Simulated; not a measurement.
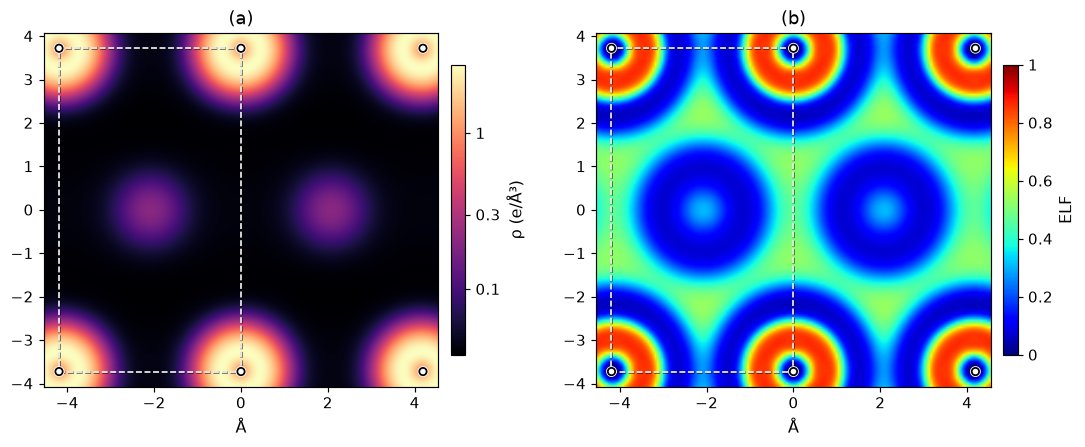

Figure. Sr. (a) valence electron density; (b) electron localisation function on the (010) plane of the conventional cell. Circles mark the nuclei in the plane (Sr).

Space group P6₃/mmc.

Theory: DFT PBEsol, scalar-relativistic, plane waves, PAW.

The density is the valence pseudo-density of a PAW calculation; it isn't the true density close to the nuclei.

```cif
data_structure
_symmetry_space_group_name_H-M 'P 1'
_symmetry_Int_Tables_number 1
_cell_length_a 4.1900
_cell_length_b 4.1900
_cell_length_c 7.4448
_cell_angle_alpha 90.000
_cell_angle_beta 90.000
_cell_angle_gamma 120.000
_cell_volume 113.19
loop_
_atom_site_label
_atom_site_type_symbol
_atom_site_fract_x
_atom_site_fract_y
_atom_site_fract_z
_atom_site_occupancy
Sr1 Sr 0.33333 0.66667 0.25000 1
Sr2 Sr 0.66667 0.33333 0.75000 1
```

Describe what can be read from this map.

- Atoms in the plane: Sr.
- Sr–Sr (4.19 Å): ρ is about 0.04 e/Å³ halfway; the ELF is about 0.25 at the midpoint; no shared electron pair shows on this line.
- Between the atoms the lowest density in this plane is 0.04 e/Å³.
- The features right at Sr lie inside the PAW spheres, where the map follows smoothed inner orbitals and isn't to be read closely.

Time and hardware: the PBEsol single point behind this (2 atoms in its input) took 28 s (wall time) on one thread of Arm Neoverse N1, with a peak memory of 0.44 GiB. Command: `dft run input.yaml --threads 1 --pin off --max-ram 2048MiB --backend cpu --events-out ev --progress --plain --runs-dir out`. The host was shared, and the program was a development build.
